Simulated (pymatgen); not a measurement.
# Site occupancy in a powder pattern: Au for Ag in AgBr

AgBr in the cubic space group Fm3̄m, a = 5.740 Å. Kinematic patterns for Fe Kα radiation (1.9373 Å), with 5 %, 10 % and 40 % of the Ag atoms replaced at random by Au. Each pattern is scaled to its strongest line.

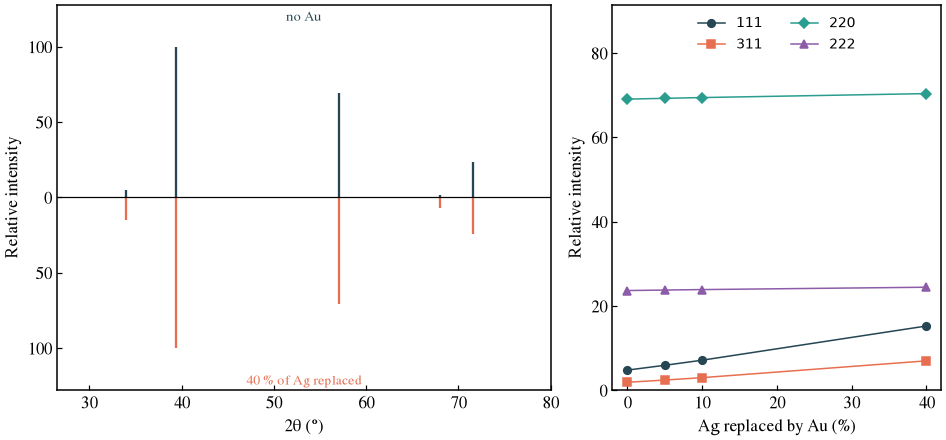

(111) at 33.99° changes most, from 5 % of the strongest line to 15 %. Au has 79 electrons, Ag 47, so the site scatters X-rays more strongly, and lines in which it adds to or cancels the other atoms grow or fade. The cell was kept fixed, so the lines stay where they are; in a real solid solution the lattice constants would change too and shift them.

Values given without a source come from calculations.

Run times and hardware (pymatgen, X-ray powder pattern, AgBr): 4 runs, 2.8 to 3.3 s each, on 1 thread of Arm Neoverse N1, shared host.
